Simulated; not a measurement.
# Run report: C$_{2}$H$_{2}$, single-point calculation

C$_{2}$H$_{2}$, computed with RKS PBE0-D4/def2-TZVPPD.

The input adds 3 ghost centres (basis functions without nuclei or electrons, not drawn) at the places of a partner molecule, so the energy is that in the basis of the pair. The geometry: rigid move from PBE0-D4/def2-TZVP.

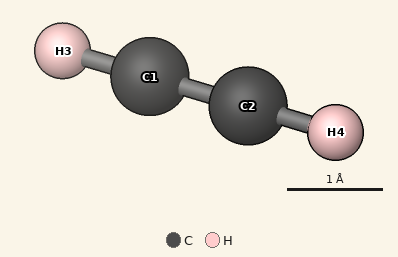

Fig. 1: The input geometry (ball-and-stick view, seen at a tilt; atoms are numbered from 1 in the order of the input). Bond lengths as drawn: C–C 1.20 Å and C–H 1.07 Å.

Key numbers:

```json
{"quantity": "outcome", "value": "converged"}
{"quantity": "total energy", "value": "−2102.2994 eV"}
{"quantity": "mean-field energy", "value": "−2102.2753 eV"}
{"quantity": "dispersion energy", "value": "−0.0241 eV"}
{"quantity": "SCF solution under orbital rotations", "value": "stable"}
{"quantity": "hardware", "value": "4 threads of Arm Neoverse V2, 23 GiB of memory available, shared host"}
{"quantity": "wall time", "value": "0.7 s (CPU time 2.4 s)"}
{"quantity": "peak memory", "value": "0.42 GiB"}
```

The input:
```yaml
crystal:
  periodic: [false, false, false]
  atoms:
    - {symbol: C, position_ang: [-0.412477, -0.755458, -1.522439]}
    - {symbol: C, position_ang: [0.304097, 0.185395, -1.710762]}
    - {symbol: H, position_ang: [-1.046240, -1.594301, -1.352196]}
    - {symbol: H, position_ang: [0.944759, 1.020169, -1.875083]}
basis:
  gaussian:
    orbitals: "def2-TZVPPD.json"
    ghost_atoms:
      - {symbol: Se, position_ang: [0.638359, 0.597381, 5.356495]}
      - {symbol: H, position_ang: [-0.514775, 1.375303, 4.896490]}
      - {symbol: H, position_ang: [0.428329, 1.037287, 6.742967]}
hamiltonian: {xc: pbe0, dispersion: d4}
```

Launched with:
```bash
dft run in.yaml --threads 4 --pin off --events-out ev --progress --plain --max-ram 9574MiB
```

The program's output:
```
Functional definition: PBE0
  name "PBE0"
  cite "Adamo & Barone, J. Chem. Phys. 110, 6158 (1999) doi:10.1063/1.478522"
  cite "Perdew, Burke & Ernzerhof, Phys. Rev. Lett. 77, 3865 (1996) doi:10.1103/PhysRevLett.77.3865"
  parent pbe
  parameter a = 0.25
  parameter kappa = 0.804
  parameter beta = 0.06672455060314922
  exchange = (1 - a)*pbe_x(kappa = kappa, mu = beta*pi^2/3) + a*exact_x
  correlation = pbe_c(beta = beta)
985 factors; their error is unknown
mean field evaluation 1: about -2098.3112 eV, gradient 4.1e1 eV
mean field evaluation 2: about -2098.3582 eV, gradient 3.9e1 eV
mean field evaluation 4: about -2102.2749 eV, gradient 9.2e-2 eV
mean field evaluation 8: about -2102.2752 eV, gradient 1.1e-3 eV
mean field -2102.27523029 eV, -77.2571897398 hartree, gradient 1.6e-5 eV, S^2 0.000000; 0 other end points of the search recorded, 0 dependent functions left out
reference -2102.27525491 eV, -77.2571906447 hartree; 7, 7 occupied and 192, 192 virtual orbitals, 985 factors
Total energy: -2102.29935536 eV, -77.2580763200 hartree
```
